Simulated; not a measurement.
**Energy of WS₂ along a shift of atoms along one path**

System: WS₂ (P1, 3 atoms in the cell).
Method: DFT PBEsol+D3(BJ), scalar-relativistic, plane waves, PAW, no spin polarisation.

The 5 runs differ only in the geometry, by a shift of atoms along one path in a fixed cell. The shift s is measured from run 3: S2 moves along the Cartesian direction (0.00, 1.00, 0.00). The structure derives from a Materials Project entry.

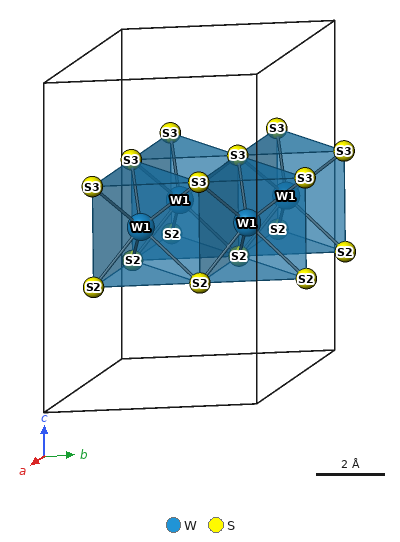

Figure 1. The structure of run 3 (polyhedral view of the 2 × 2 repeat of the cell, with the vacuum cut short, seen slightly off an axis; polyhedra are completed across the faces of the cell; atoms are numbered from 1 in the order of the input). An atom can appear more than once, as a periodic image.

**Input of run 3**
```yaml
crystal:
  lattice:
    - [3.1835163552, 0.0, 0.0]
    - [-1.5917581776, 2.7570060369, 0.0]
    - [0.0, 0.0, 16.95057789]
  atoms:
    - { symbol: W, position: [0.3333333333, 0.6666666667, 0.0] }
    - { symbol: S, position: [0.6352548601, 0.3333333333, 0.90799949] }
    - { symbol: S, position: [0.6666666667, 0.3333333333, 0.09200051] }
basis:
  ecutwfc: 420
kpoints:
  mp_grid: { grid: [12, 12, 2] }
hamiltonian:
  xc: pbesol
  dispersion: d3bj
scf:
  occupations: { method: gaussian, width: 0.05 }
output:
  forces: true
  stress: true
  eigenvalues: true
```

Command:
```bash
dft run input.yaml --threads 1 --pin off --max-ram 2560MiB --backend cpu --events-out ev --progress --plain --runs-dir out
```

Run 2 differs from it as follows:
```diff
-    - { symbol: S, position: [0.6352548601, 0.3333333333, 0.90799949] }
+    - { symbol: S, position: [0.6171192451, 0.2970621034, 0.90799949] }
```

**Results, with one run withheld**

```tsv
run	shift s of S2 (Å)	free energy per atom, from the lowest run given (meV)	pressure (GPa)	gap on the mesh (eV)	force along the path (eV/Å)
1	−0.2000	69.44	−1.04	1.74	2.230
2	−0.1000	?	?	?	?
3	0.0000	0.00	−1.55	1.77	−0.067
4	0.1000	18.54	−1.41	1.77	−1.021
5	0.2000	66.46	−1.07	1.74	−1.829
```

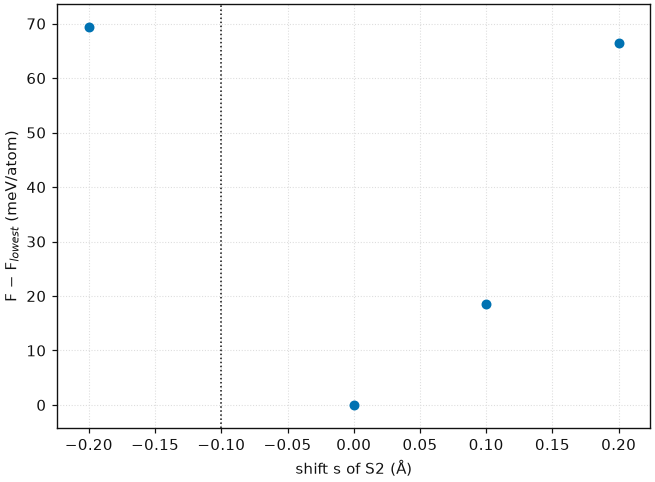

Figure 2. Free energy per atom of the runs given; the dotted line marks run 2.

What should run 2 give?

A quadratic polynomial in the coordinate, fitted to the 4 runs given, misses them by at most 1.34 meV per atom. With x = s − 0.0250, it reads F = 1.9067 + 78.114 x + 1677.9 x² (meV per atom). At run 2 it gives 18.36 meV per atom, and the run itself gives 15.55. The slope of the fit gives a force −dF/ds of 1.024 eV/Å along the path (summed over the atoms that move), and the printed forces give 1.022 eV/Å. The fit has its minimum at s = 0.0017 Å. The fit misses that run by 2.81 meV per atom. The gap on the mesh lies between 1.74 eV (run 1) and 1.77 eV (run 3); run 2 has 1.77 eV. These are gaps of this functional on this mesh, which can miss the band edges; they aren't the measured gap.

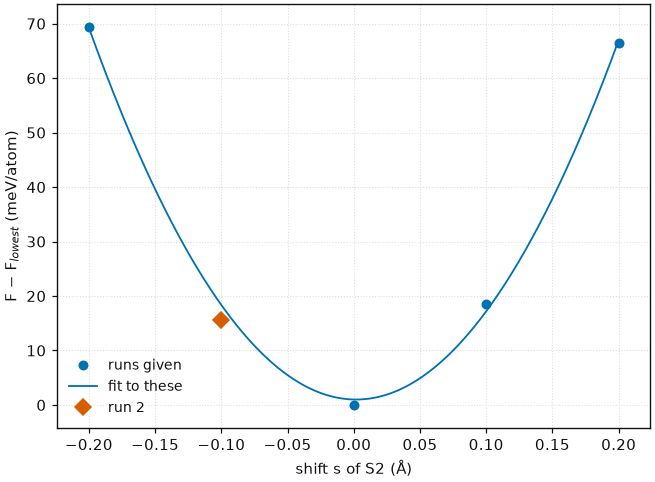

Figure 3. The fit and the withheld run.

**Output, shortened to warnings, some set-up lines, iterations and results (run 2)**
```
Basis set: ecut = 420 eV, 2937 PW (Γ), exchange–correlation on 48×48×240 points (8 copies of the dense FFT grid, shifted against one another)
Symmetry: 1 space group operations
k-points: 148 of 288 (time reversal used)
Initial density: superposition of atomic densities (neutral atoms: chi_scale 0, normalization atom), corrected by the library's trained network
[...]
SCF iter   1: F=—  HF=-12029.683003 eV  |F-HF|=—  |Δ(HF+E_count)|=         —  Δρ=5.51e-3  dr2=1.06e-1  ethr=1.77e-3  ⟨swp⟩=9.4  Hψ=18337  notcnv=0
SCF iter   2: F=—  HF=-12029.728722 eV  |F-HF|=—  |Δ(HF+E_count)|=   4.57e-2  Δρ=8.00e-3  dr2=3.58e-1  ethr=4.09e-4  ⟨swp⟩=3.2  Hψ=6151  notcnv=0  recentre
SCF iter   3: F=—  HF=-12029.670681 eV  |F-HF|=—  |Δ(HF+E_count)|=   5.80e-2  Δρ=1.99e-3  dr2=4.23e-3  ethr=4.09e-4  ⟨swp⟩=3.0  Hψ=4690  notcnv=0
SCF iter   4: F=—  HF=-12029.674668 eV  |F-HF|=—  |Δ(HF+E_count)|=   3.99e-3  Δρ=7.77e-4  dr2=6.26e-3  ethr=1.63e-5  ⟨swp⟩=2.1  Hψ=4767  notcnv=0
SCF iter   5: F=—  HF=-12029.674107 eV  |F-HF|=—  |Δ(HF+E_count)|=   5.61e-4  Δρ=3.36e-4  dr2=5.76e-4  ethr=1.63e-5  ⟨swp⟩=2.0  Hψ=2978  notcnv=0
SCF iter   6: F=—  HF=-12029.674097 eV  |F-HF|=—  |Δ(HF+E_count)|=   1.04e-5  Δρ=1.24e-4  dr2=1.84e-5  ethr=2.22e-6  ⟨swp⟩=2.1  Hψ=2966  notcnv=0
SCF iter   7: F=—  HF=-12029.674079 eV  |F-HF|=—  |Δ(HF+E_count)|=   1.78e-5  Δρ=2.57e-5  dr2=9.58e-7  ethr=7.07e-8  ⟨swp⟩=3.0  Hψ=5412  notcnv=0
SCF iter   8: F=-12029.674079 eV  HF=-12029.674079 eV  |F-HF|=3.27e-9  |Δ(HF+E_count)|=   7.47e-8  Δρ=8.10e-6  dr2=7.94e-8  ethr=3.85e-10  ⟨swp⟩=6.3  Hψ=15515  notcnv=0
SCF 1 converged in 8 iterations: F = -12029.674079 eV  dr2 = 7.94e-8
SCF converged after 8 iterations
Free energy (F): -12029.674079 eV
Harris-Foulkes:  -12029.674079 eV  (|F-HF|=3.27e-9)
Internal energy: -12029.674079 eV  (E = F + TS)
E sigma→0 (E₀):  -12029.674079 eV
Fermi energy:    1.121021 eV
--- Per-component energies (eV) ---
  E_band       = -467.628394
  E_kinetic    = 665.434454
  E_local      = -12410.134691  (includes V_loc(G=0)·N_el)
  E_nonlocal   = 60.295224
  E_hartree    = 5884.073426
  E_xc         = -457.993260
  E_vxc        = -414.022501  (∫ρ·V_xc dr)
  E_paw        = -9604.464050  (= ΣΔE_a)
  E_vpaw       = -137.349356  (= ΣTr[D̂ρ^β])
  E_aug_tail   = -0.000061  (compensation charges beyond the density's cutoff)
  E_ewald      = 3833.501278
  E_disp       = -0.732091  (pairwise vdW)
  E_core_change = 0.345691  (= ΣΔE_core)
  E_smearing   = -0.000000  (= −TS)
  E_closure    = 0.000000  (closes the sum)
  Σ components = -12029.674079   (vs F -12029.674079, Δ=0.00e0)
--- Forces (eV/Å), atoms counted from 1 ---
  atom   1  W     -0.94849487    -1.05413313     0.21999776
  atom   2  S      0.88710442     1.02163265    -0.05203531
  atom   3  S      0.06139871     0.03250899    -0.16796638
  max |Σ_I F_I| component: 8.50e-6 eV/Å
--- Stress (GPa, compression-positive) ---
       -2.421807      -0.367248      -1.386681
       -0.367248      -1.694227      -1.661124
       -1.386681      -1.661123      -0.210395
  P = ⅓ Tr σ = -1.4421 GPa (-14.421 kbar)
```

Notes: Spin–orbit coupling is left out, which matters for W.

Cost: 5 timed runs behind this (PBEsol+D3(BJ) single point; inputs of 3 atoms) took 34 to 36 s of wall time each (median 35 s), on one thread of Arm Neoverse V1. The hosts were shared with other jobs. The program was a development build.
